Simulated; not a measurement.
# Ca2CuO3: magnetic states

Aim: for Ca2CuO3, compare magnetic states.

Method: DFT PBE+U, scalar-relativistic, plane waves, PAW.

## (1) The system as given

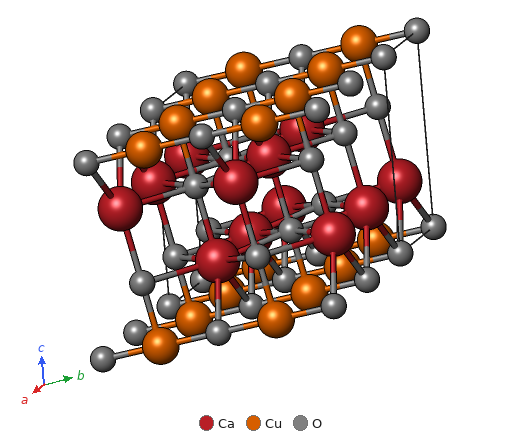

Start, viewed slightly off an axis; calcium red, copper orange, oxygen grey. 3×1×1 cells are drawn. Atoms on the faces are drawn again on the opposite ones.

Coordinates:

```cif
data_structure
_symmetry_space_group_name_H-M 'P 1'
_symmetry_Int_Tables_number 1
_cell_length_a 3.2620
_cell_length_b 7.5160
_cell_length_c 6.6287
_cell_angle_alpha 73.533
_cell_angle_beta 75.756
_cell_angle_gamma 90.000
_cell_volume 150.63
loop_
_atom_site_label
_atom_site_type_symbol
_atom_site_fract_x
_atom_site_fract_y
_atom_site_fract_z
_atom_site_occupancy
Ca1 Ca 0.65000 0.07500 0.70000 1
Ca2 Ca 0.65000 0.57500 0.70000 1
Ca3 Ca 0.35000 0.42500 0.30000 1
Ca4 Ca 0.35000 0.92500 0.30000 1
Cu1 Cu 0.00000 0.25000 0.00000 1
Cu2 Cu 0.00000 0.75000 0.00000 1
O1 O 0.84000 0.17000 0.32000 1
O2 O 0.84000 0.67000 0.32000 1
O3 O 0.16000 0.33000 0.68000 1
O4 O 0.16000 0.83000 0.68000 1
O5 O 0.00000 0.00000 0.00000 1
O6 O 0.00000 0.50000 0.00000 1
```

The structure rests on an entry of the Crystallography Open Database; cell or positions may have been set otherwise for this series.

## (2) Single point: Ca2CuO3, moments +−

input.yaml

```yaml
crystal:
  lattice:
    - [3.262, 0.0, 0.0]
    - [0.0, 7.516, 0.0]
    - [1.631, 1.879, 6.144]
  atoms:
    - { symbol: Ca, position: [0.65, 0.075, 0.7] }
    - { symbol: Ca, position: [0.65, 0.575, 0.7] }
    - { symbol: Ca, position: [0.35, 0.425, 0.3] }
    - { symbol: Ca, position: [0.35, 0.925, 0.3] }
    - { symbol: Cu, position: [0.0, 0.25, 0.0], spin: 1.0 }
    - { symbol: Cu, position: [0.0, 0.75, 0.0], spin: -1.0 }
    - { symbol: O, position: [0.84, 0.17, 0.32] }
    - { symbol: O, position: [0.84, 0.67, 0.32] }
    - { symbol: O, position: [0.16, 0.33, 0.68] }
    - { symbol: O, position: [0.16, 0.83, 0.68] }
    - { symbol: O, position: [0.0, 0.0, 0.0] }
    - { symbol: O, position: [0.0, 0.5, 0.0] }
magnetization:
  spin_polarized: true
scf:
  occupations: { method: gaussian, width: 0.02 }
output:
  forces: true
  stress: true
  populations: true
  write_density: true
  write_potential: true
  elf: true
  volumetric_format: npy
hamiltonian:
  hubbard: { sites: [{ species: Cu, l: d, u_eff: 8.0 }] }
  xc: pbe
kpoints:
  mp_grid: { grid: [8, 4, 4] }
basis:
  ecutwfc: 600
```

On the command line:

```sh
$ dft run input.yaml --threads 4 --pin off --max-ram 8192MiB --backend cpu --events-out ev --progress --plain --runs-dir out
```

Output:

```text
Warning: crystal.symmetry: narrowed to the stabiliser of the k-point mesh — unitary ops 4 → 2, anti-unitary 4 → 2; excluded 4 operations that carry a point of the 8×4×4 mesh (shift [0, 0, 0]) off the mesh (the run samples exactly the mesh kpoints.mp_grid names, as under crystal.symmetry.detect: false, and its converged state has the mesh's symmetry, not the crystal's; ε∞, the Born charges and the force constants of a linear response (`dielectric:` by the response, `phonons.method: dfpt`) are averaged over those of the crystal's operations that the state keeps within a tolerance, where `mesh_tensors`, `unaveraged_element` or `gamma_mean_max_change_ev_ang2` stands beside them; a row that `dielectric.field_direction` solves alone is averaged likewise, with nothing beside; a Γ-centred mesh of equal divisions is mapped onto itself by every operation and keeps the whole group, as does a half-shifted one under kpoints.further_shifts: images)
Warning: RAYON_NUM_THREADS=4 ignored (pool sized by the plan → 4); use --threads N
Ca: projections on atomic orbitals take those of the free atom [Ne] 3s2 3p6 4s2, of charge +0.00 (hamiltonian.pseudopotentials.projection_atoms); the dataset's partial waves leave at most 2.9e-7 of an orbital's norm unspanned inside its sphere
Cu: projections on atomic orbitals take those of the free atom [Ne] 3s2 3p6 3d10 4s1, of charge +0.00 (hamiltonian.pseudopotentials.projection_atoms); the dataset's partial waves leave at most 2.0e-6 of an orbital's norm unspanned inside its sphere
O: projections on atomic orbitals take those of the free atom [He] 2s2 2p4, of charge +0.00 (hamiltonian.pseudopotentials.projection_atoms); the dataset's partial waves leave at most 1.9e-8 of an orbital's norm unspanned inside its sphere
Engine: dft, x86_64-unknown-linux-gnu
Pseudopotentials: kind: paw
Pseudopotential: Ca, paw, valence charge 10, recommended cutoff 420 eV (normal), Ca.paw
Pseudopotential: Cu, paw, valence charge 19, recommended cutoff 420 eV (normal), Cu.paw
Pseudopotential: O, paw, valence charge 6, recommended cutoff 420 eV (normal), O.paw
Functional definition: PBE
  parameter kappa = 0.804
  parameter beta = 0.06672455060314922
  exchange = pbe_x(kappa = kappa, mu = beta*pi^2/3)
  correlation = pbe_c(beta = beta)
Crystal: 12 atoms, lattice volume = 150.634 Å³
Basis set: ecut = 600 eV, 5043 PW (Γ), exchange–correlation on 54×128×108 points (8 copies of the dense FFT grid, shifted against one another)
Bands: 70, of which v1, the nominal top of the filled ones, is band 57 counted from 1 (56 counted from 0)
Symmetry: 2 space group operations
k-points: 68 of 128
Non-local potential: Ca, projectors of the file, l = 0: 3, l = 1: 2, l = 2: 2
Non-local potential: Cu, projectors of the file, l = 0: 3, l = 1: 2, l = 2: 3, l = 3: 1
Non-local potential: O, projectors of the file, l = 0: 2, l = 1: 2, l = 2: 1
PAW form: soft (Blöchl's): semilocal exchange-correlation on the pseudo side does not see the compensation charge
PAW one-centre angular grid: Ca, 110 points (default); XC on 64 Gauss nodes
PAW one-centre angular grid: Cu, 590 points (default); XC on 64 Gauss nodes
PAW one-centre angular grid: O, 110 points (default); XC on 64 Gauss nodes
Initial density: superposition of atomic densities (chi_scale 0.1, normalization cell, long waves kept (reshape's long-wave potential 0.05 eV rms))
Starting moments: Σ|m| = 2 μB on 2 of 12 sites
Initial wavefunctions: pseudopotential atomic-orbital guess
Functional: x = pbe(κ = 0.804, μ = 0.2195149727645171), c = pbe(β = 0.06672455060314922)
SCF iter   1: F=—  HF=-23933.950006 eV  |F-HF|=—  |Δ(HF+E_count)|=         —  Δρ=5.97e-2 (↑5.97e-2 ↓5.97e-2)  dr2=1.75e1  dr2_m=1.62e0  M=0.000 μB ∫|m|=1.093 μB  β_m=0.30  ethr=3.10e-3  ⟨swp⟩=8.4  Hψ=21525  notcnv=0  defer=92
preconditioner: auto → Resta (q_TF=auto, 2.604 Å⁻¹)  ε∞=5.2  [insulator: Δε(μ)=0.315 eV  Ē_g=13.923 eV  σ=0.020 eV  W_gap=1.00  n_scr=48 (ndim 8)  ℏωp=28.7 eV  f_vac=0.000  D(μ)=0.00/eV (n_scr^D=0)  ε∞_Penn≈5.2]
spin=Collinear: Resta preconditioning applied to the charge; magnetization (m = ρ↑ − ρ↓) channel mixes plain (no charge-response kernel on spin).
SCF iter   2: F=—  HF=-23931.299723 eV  |F-HF|=—  |Δ(HF+E_count)|=    2.65e0  Δρ=3.24e-2 (↑3.24e-2 ↓3.24e-2)  dr2=4.71e0  dr2_m=7.50e-1  M=0.000 μB ∫|m|=1.177 μB  β_m=0.30  ethr=3.10e-3  ⟨swp⟩=3.5  Hψ=8843  notcnv=0  defer=502
SCF iter   3: F=—  HF=-23930.554190 eV  |F-HF|=—  |Δ(HF+E_count)|=   7.46e-1  Δρ=1.96e-2 (↑1.96e-2 ↓1.96e-2)  dr2=1.41e0  dr2_m=3.30e-1  M=0.000 μB ∫|m|=1.263 μB  β_m=0.30  ethr=3.10e-3  ⟨swp⟩=4.8  Hψ=8365  notcnv=0  defer=493
SCF iter   4: F=—  HF=-23930.356113 eV  |F-HF|=—  |Δ(HF+E_count)|=   1.98e-1  Δρ=1.45e-2 (↑1.45e-2 ↓1.45e-2)  dr2=1.70e-1  dr2_m=2.30e-1  M=0.000 μB ∫|m|=1.242 μB  β_m=0.30  ethr=1.24e-3  ⟨swp⟩=4.1  Hψ=9661  notcnv=0  defer=488
SCF iter   5: F=—  HF=-23930.409152 eV  |F-HF|=—  |Δ(HF+E_count)|=   5.30e-2  Δρ=8.29e-3 (↑8.29e-3 ↓8.29e-3)  dr2=5.49e-2  dr2_m=7.88e-2  M=0.000 μB ∫|m|=1.318 μB  β_m=0.30  ethr=1.49e-4  ⟨swp⟩=3.1  Hψ=7569  notcnv=0  defer=482
SCF iter   6: F=—  HF=-23930.467646 eV  |F-HF|=—  |Δ(HF+E_count)|=   5.85e-2  Δρ=5.44e-3 (↑5.44e-3 ↓5.44e-3)  dr2=1.06e-2  dr2_m=3.76e-2  M=0.000 μB ∫|m|=1.347 μB  β_m=1.00  ethr=4.82e-5  ⟨swp⟩=3.5  Hψ=8194  notcnv=0  defer=482
SCF iter   7: F=—  HF=-23930.495318 eV  |F-HF|=—  |Δ(HF+E_count)|=   2.77e-2  Δρ=1.56e-3 (↑1.56e-3 ↓1.56e-3)  dr2=2.08e-3  dr2_m=2.40e-3  M=0.000 μB ∫|m|=1.424 μB  β_m=1.00  ethr=9.34e-6  ⟨swp⟩=2.1  Hψ=9670  notcnv=0  defer=484
SCF iter   8: F=—  HF=-23930.517406 eV  |F-HF|=—  |Δ(HF+E_count)|=   2.21e-2  Δρ=1.11e-3 (↑1.11e-3 ↓1.11e-3)  dr2=1.16e-3  dr2_m=1.24e-3  M=0.000 μB ∫|m|=1.463 μB  β_m=1.00  ethr=1.82e-6  ⟨swp⟩=2.1  Hψ=8556  notcnv=0  defer=484
SCF iter   9: F=—  HF=-23930.533914 eV  |F-HF|=—  |Δ(HF+E_count)|=   1.65e-2  Δρ=1.42e-3 (↑1.42e-3 ↓1.42e-3)  dr2=4.81e-3  dr2_m=1.43e-3  M=0.000 μB ∫|m|=1.496 μB  β_m=1.00  ethr=1.02e-6  ⟨swp⟩=2.0  Hψ=8251  notcnv=0  defer=484
SCF iter  10: F=—  HF=-23930.546621 eV  |F-HF|=—  |Δ(HF+E_count)|=   1.27e-2  Δρ=1.48e-3 (↑1.48e-3 ↓1.48e-3)  dr2=7.25e-3  dr2_m=1.03e-3  M=0.000 μB ∫|m|=1.523 μB  β_m=1.00  ethr=1.02e-6  ⟨swp⟩=2.0  Hψ=8413  notcnv=0  defer=484
[... 4 lines left out ...]
SCF iter  15: F=—  HF=-23930.592334 eV  |F-HF|=—  |Δ(HF+E_count)|=   9.04e-3  Δρ=3.89e-3 (↑3.89e-3 ↓3.89e-3)  dr2=7.18e-2  dr2_m=7.26e-5  M=0.000 μB ∫|m|=1.650 μB  β_m=0.30  ethr=1.02e-6  ⟨swp⟩=2.2  Hψ=8673  notcnv=0  defer=484
Mixer restart at iter 15: flushing history
spin-set hold released at iteration 15 (site moments' squared step at or under half its running peak, from the soft ceiling on): the magnetisation degrees of freedom join the quasi-Newton model from the next iteration; the mixer history was flushed
SCF iter  16: F=—  HF=-23930.585755 eV  |F-HF|=—  |Δ(HF+E_count)|=   6.58e-3  Δρ=1.19e-3 (↑1.19e-3 ↓1.19e-3)  dr2=7.43e-3  dr2_m=1.94e-4  M=0.000 μB ∫|m|=1.641 μB  β_m=0.36  ethr=1.02e-6  ⟨swp⟩=3.0  Hψ=10042  notcnv=0  defer=484
SCF iter  17: F=—  HF=-23930.586183 eV  |F-HF|=—  |Δ(HF+E_count)|=   4.27e-4  Δρ=1.06e-3 (↑1.06e-3 ↓1.06e-3)  dr2=6.70e-3  dr2_m=5.95e-5  M=0.000 μB ∫|m|=1.652 μB  β_m=0.47  ethr=1.02e-6  ⟨swp⟩=2.0  Hψ=8758  notcnv=0  defer=484
SCF iter  18: F=—  HF=-23930.585942 eV  |F-HF|=—  |Δ(HF+E_count)|=   2.41e-4  Δρ=4.29e-4 (↑4.29e-4 ↓4.29e-4)  dr2=1.95e-4  dr2_m=2.15e-4  M=0.000 μB ∫|m|=1.664 μB  β_m=0.69  ethr=1.02e-6  ⟨swp⟩=2.4  Hψ=8561  notcnv=0  defer=484
SCF iter  19: F=—  HF=-23930.586093 eV  |F-HF|=—  |Δ(HF+E_count)|=   1.51e-4  Δρ=1.62e-4 (↑1.62e-4 ↓1.62e-4)  dr2=7.12e-5  dr2_m=1.99e-5  M=0.000 μB ∫|m|=1.667 μB  β_m=0.73  ethr=1.71e-7  ⟨swp⟩=2.0  Hψ=8271  notcnv=0  defer=484
SCF iter  20: F=—  HF=-23930.586434 eV  |F-HF|=—  |Δ(HF+E_count)|=   3.41e-4  Δρ=2.96e-5 (↑2.96e-5 ↓2.96e-5)  dr2=5.28e-6  dr2_m=1.71e-8  M=0.000 μB ∫|m|=1.667 μB  β_m=0.78  ethr=6.25e-8  ⟨swp⟩=2.0  Hψ=8169  notcnv=0  defer=484
SCF iter  21: F=—  HF=-23930.586435 eV  |F-HF|=—  |Δ(HF+E_count)|=   1.15e-6  Δρ=2.58e-5 (↑2.58e-5 ↓2.58e-5)  dr2=2.42e-6  dr2_m=1.69e-7  M=0.000 μB ∫|m|=1.668 μB  β_m=0.77  ethr=4.63e-9  ⟨swp⟩=2.1  Hψ=6748  notcnv=0  defer=484
SCF iter  22: F=—  HF=-23930.586435 eV  |F-HF|=—  |Δ(HF+E_count)|=   1.85e-7  Δρ=1.55e-5 (↑1.55e-5 ↓1.55e-5)  dr2=8.03e-7  dr2_m=9.08e-8  M=0.000 μB ∫|m|=1.668 μB  β_m=0.88  ethr=2.12e-9  ⟨swp⟩=2.0  Hψ=6520  notcnv=0  defer=484
SCF iter  23: F=-23930.586435 eV  HF=-23930.586435 eV  |F-HF|=2.67e-8  |Δ(HF+E_count)|=   1.43e-7  Δρ=3.38e-6 (↑3.38e-6 ↓3.38e-6)  dr2=4.31e-8  dr2_m=2.70e-9  M=0.000 μB ∫|m|=1.668 μB  ethr=8.77e-11  ⟨swp⟩=16.2  Hψ=38982  notcnv=0
SCF 1 converged in 23 iterations: F = -23930.586435 eV  dr2 = 4.31e-8
SCF converged after 23 iterations
Magnetization: 0.0000 μB (57.0000 up, 57.0000 down)
Absolute magnetization: 1.6484 μB (∫|ρ↑−ρ↓|, with the PAW one-centre terms)
Spin contamination: 0.7372 ħ² per cell (⟨S²⟩ above its minimum at these occupations)
Per-site moments (μB) at R_I (Å): [(0.0037532037675000116, 0.963072), (-0.0037532037675000185, 0.963072), (0.0037532037674999005, 0.9630720000000003), (-0.003753203767499908, 0.9630720000000003), (0.49612590438439247, 0.7750875), (-0.49612590438439247, 0.7750874999999998), (0.0823797956038036, 0.8110080000000001), (-0.08237979560380357, 0.8110080000000001), (0.08237979560380364, 0.811008), (-0.08237979560380362, 0.811008), (4.0468166278666945e-17, 0.7750874999999998), (-5.780254248611792e-17, 0.7750875)]
Free energy (F): -23930.586435 eV
Harris-Foulkes:  -23930.586435 eV  (|F-HF|=2.67e-8)
Internal energy: -23930.586435 eV  (E = F + TS)
E sigma→0 (E₀):  -23930.586435 eV
Fermi energy:    9.990886 eV
--- Per-component energies (eV) ---
  E_band       = -1380.334176
  E_kinetic    = 2768.088520
  E_local      = -15616.279772  (includes V_loc(G=0)·N_el)
  E_nonlocal   = 1325.467204
  E_hartree    = 6536.487635
  E_xc         = -1177.617939
  E_vxc        = -1490.013342  (∫ρ·V_xc dr)
  E_hubbard    = 2.650762  (on-site DFT+U / exact-exchange correction)
  E_vhub       = -70.205749  (the Hubbard potential's part of the band-sum identity)
  E_paw        = -7704.968595  (= ΣΔE_a)
  E_vpaw       = -1370.377739  (= ΣTr[D̂ρ^β])
  E_aug_tail   = 0.003893  (compensation charges beyond the density's cutoff)
  E_ewald      = -10064.418144
  E_smearing   = -0.000000  (= −TS)
  E_closure    = 0.000000  (closes the sum)
  Σ components = -23930.586435   (vs F -23930.586435, Δ=0.00e0)
--- Forces (eV/Å), atoms counted from 1 ---
  atom   1  Ca    -0.00000513    -0.00104136     0.02381772
  atom   2  Ca    -0.00000513    -0.00104136     0.02381772
  atom   3  Ca     0.00000513     0.00104136    -0.02381772
  atom   4  Ca     0.00000513     0.00104136    -0.02381772
  atom   5  Cu     0.00000000     0.00000000     0.00000000
  atom   6  Cu     0.00000000     0.00000000     0.00000000
  atom   7  O     -0.00000371    -0.00182448     0.47115924
  atom   8  O     -0.00000371    -0.00182448     0.47115924
  atom   9  O      0.00000371     0.00182448    -0.47115924
  atom  10  O      0.00000371     0.00182448    -0.47115924
  atom  11  O     -0.00000000    -0.00000000     0.00000000
  atom  12  O      0.00000000     0.00000000    -0.00000000
  max |Σ_I F_I| component: 5.55e-17 eV/Å
--- Stress (GPa, compression-positive) ---
        1.261824       0.000012       0.000043
        0.000012       6.089140       0.000671
        0.000043       0.000668       3.442734
  P = ⅓ Tr σ = 3.5979 GPa (35.979 kbar)
--- Band table (eV; the first three rows and the last of 136) ---
  k-point 0 ↑: bands = ["-102.8014", "-102.1250", "-60.4582", "-60.3559", "-59.6896", "-59.5822", "-59.5112", "-59.4467", "-29.1911", "-29.1549", "-29.1529", "-29.1343", "-10.8171", "-10.7849", "-10.7486", "-10.3733", "-10.2258", "-10.1986", "-10.1629", "-10.1188", "-10.0543", "-10.0116", "-9.9966", "-9.9934", "-8.2520", "-7.4850", "-6.8961", "-6.8808", "-6.5239", "-6.3634", "1.8506", "2.4473", "3.0528", "3.0855", "3.1693", "3.3605", "3.6086", "3.6516", "3.6979", "4.2363", "5.4973", "5.5403", "5.9793", "6.3796", "6.7989", "7.1085", "7.2208", "7.7954", "7.9155", "7.9742", "8.1269", "8.2632", "8.3205", "8.4872", "8.5085", "8.5514", "8.5875", "10.9882", "12.0926", "13.4788", "13.9479", "14.8044", "15.0440", "15.3886", "15.4771", "15.5971", "15.7512", "15.9239", "16.1459", "16.2251"]
  k-point 1 ↑: bands = ["-102.8014", "-102.1250", "-60.4582", "-60.3559", "-59.6896", "-59.5822", "-59.5112", "-59.4467", "-29.1873", "-29.1548", "-29.1530", "-29.1380", "-10.8420", "-10.7263", "-10.7139", "-10.3883", "-10.3081", "-10.2280", "-10.1572", "-10.1164", "-10.0609", "-10.0117", "-9.9948", "-9.9883", "-8.0768", "-7.4902", "-6.9900", "-6.9106", "-6.5115", "-6.3880", "1.8512", "2.4514", "3.0758", "3.0855", "3.1660", "3.3596", "3.6110", "3.6517", "3.6967", "4.2402", "5.5510", "5.5566", "6.0374", "6.3972", "6.7947", "7.1133", "7.2443", "7.6855", "7.7841", "7.9769", "8.1593", "8.1697", "8.2891", "8.3432", "8.4637", "8.5538", "8.7261", "10.9679", "12.5100", "13.3928", "14.3742", "14.7759", "15.0989", "15.3041", "15.3159", "15.3976", "15.7757", "15.9370", "16.0142", "16.4319"]
  k-point 2 ↑: bands = ["-102.8014", "-102.1250", "-60.4582", "-60.3559", "-59.6896", "-59.5822", "-59.5112", "-59.4467", "-29.1827", "-29.1545", "-29.1535", "-29.1424", "-10.8172", "-10.7565", "-10.6134", "-10.4563", "-10.3733", "-10.2301", "-10.1629", "-10.1141", "-10.0665", "-10.0117", "-9.9946", "-9.9827", "-7.8765", "-7.4851", "-7.0557", "-7.0137", "-6.5433", "-6.3652", "1.8520", "2.4474", "3.0855", "3.1021", "3.1638", "3.3588", "3.6161", "3.6517", "3.6956", "4.2549", "5.5617", "5.6515", "6.0703", "6.3848", "6.8074", "7.1051", "7.2676", "7.4370", "7.7944", "7.9810", "8.1058", "8.1285", "8.2570", "8.3218", "8.4395", "8.5526", "8.7842", "10.9849", "12.6392", "14.1183", "14.5050", "14.7656", "14.8044", "15.0447", "15.2362", "15.4771", "15.7510", "15.8103", "15.9240", "16.4561"]
  k-point 67 ↓: bands = ["-102.8016", "-102.1247", "-60.4580", "-60.3558", "-59.6918", "-59.5820", "-59.5111", "-59.4490", "-29.1137", "-29.1137", "-29.1060", "-29.1060", "-10.8445", "-10.8364", "-10.6630", "-10.6546", "-10.2876", "-10.2834", "-10.2015", "-10.2014", "-10.1715", "-10.1701", "-10.1569", "-10.1558", "-7.7058", "-7.6089", "-6.9115", "-6.6776", "-6.6646", "-6.5371", "2.2617", "2.7478", "2.7965", "2.9245", "3.0111", "3.0590", "3.3112", "3.4107", "3.5813", "5.2301", "5.7309", "5.9897", "6.1167", "6.2970", "6.6104", "6.6319", "7.1067", "7.1171", "7.1852", "7.2620", "7.5983", "7.6302", "7.7087", "7.7584", "8.2375", "8.3043", "9.1452", "10.9988", "12.6292", "12.6811", "14.9182", "14.9359", "15.5412", "15.5468", "16.5814", "16.5850", "16.8627", "16.8901", "17.0305", "17.0362"]
Occupation matrices written to <dir>
--- Löwdin populations: 12 sites ---
  site symbol       q [e]    m [muB]
     0     Ca      8.3447     0.0019
     1     Ca      8.3447    -0.0019
     2     Ca      8.3447     0.0019
     3     Ca      8.3447    -0.0019
     4     Cu     18.0488     0.4364
     5     Cu     18.0488    -0.4364
     6      O      7.2021     0.1061
     7      O      7.2021    -0.1061
     8      O      7.2021     0.1061
     9      O      7.2021    -0.1061
    10      O      7.1325    -0.0000
    11      O      7.1325    -0.0000
  spilling = 0.012722 (of n_electrons = 114.000000)
```

Run time: 62 s. Hardware: 4 threads of Intel Xeon 6975P-C (Granite Rapids), shared host; peak memory 2.3 GiB.

Per atom:

| atom | moment in the atom's sphere (μB) | Löwdin electrons |
| --- | --- | --- |
| Ca1 | 0.00 | 8.34 |
| Ca2 | 0.00 | 8.34 |
| Ca3 | 0.00 | 8.34 |
| Ca4 | 0.00 | 8.34 |
| Cu5 | 0.50 | 18.05 |
| Cu6 | -0.50 | 18.05 |
| O7 | 0.08 | 7.20 |
| O8 | -0.08 | 7.20 |
| O9 | 0.08 | 7.20 |
| O10 | -0.08 | 7.20 |
| O11 | 0.00 | 7.13 |
| O12 | 0.00 | 7.13 |

The Löwdin counts miss 1.45 of the 114 electrons, which the atomic orbitals do not span, so they are no charges.

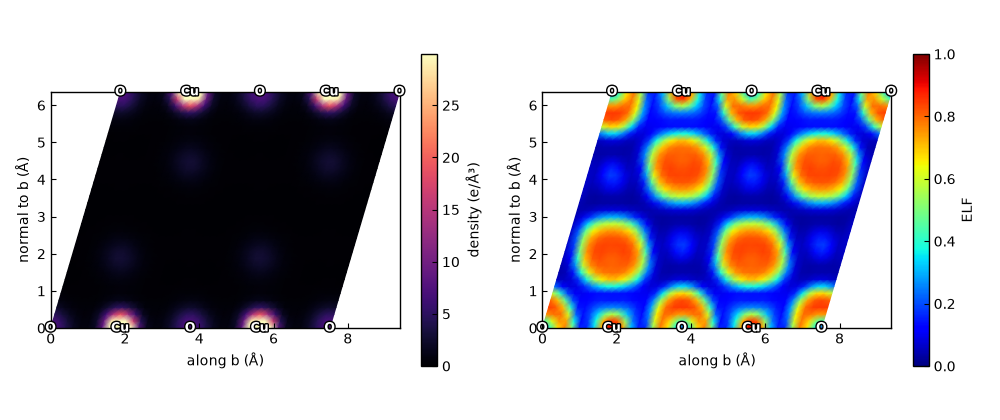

Density (left) and ELF (right) in a lattice plane of the grid's cell (edges 7.52 and 6.63 Å, at 0.000 of the third edge), which holds Cu and O. Only atoms in the plane are labelled; the density scale stops at 29.92 e/Å³. Both are smooth fields of the valence electrons: close to the nuclei they are not physical.

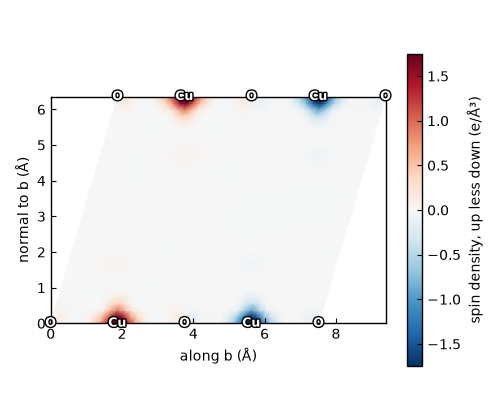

Spin density in a lattice plane of the grid's cell (edges 7.52 and 6.63 Å, at 0.000 of the third edge), which holds Cu and O.

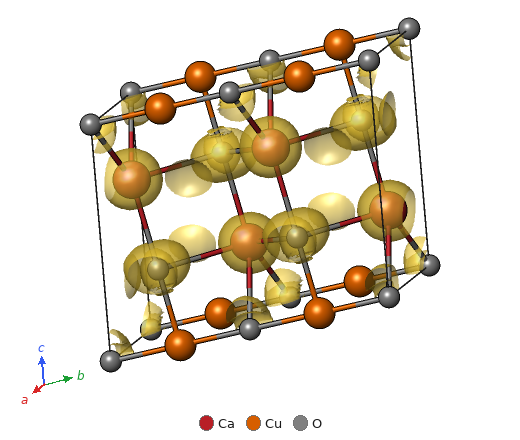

Surface of ELF = 0.79, drawn in one cell.

The highest ELF values outside the cores: 0.85 in the shell around O, 0.6 Å from O; 0.85 beside O, off the lines to its neighbours, 0.6 Å from O.

(Continued in part 2 of 4.)
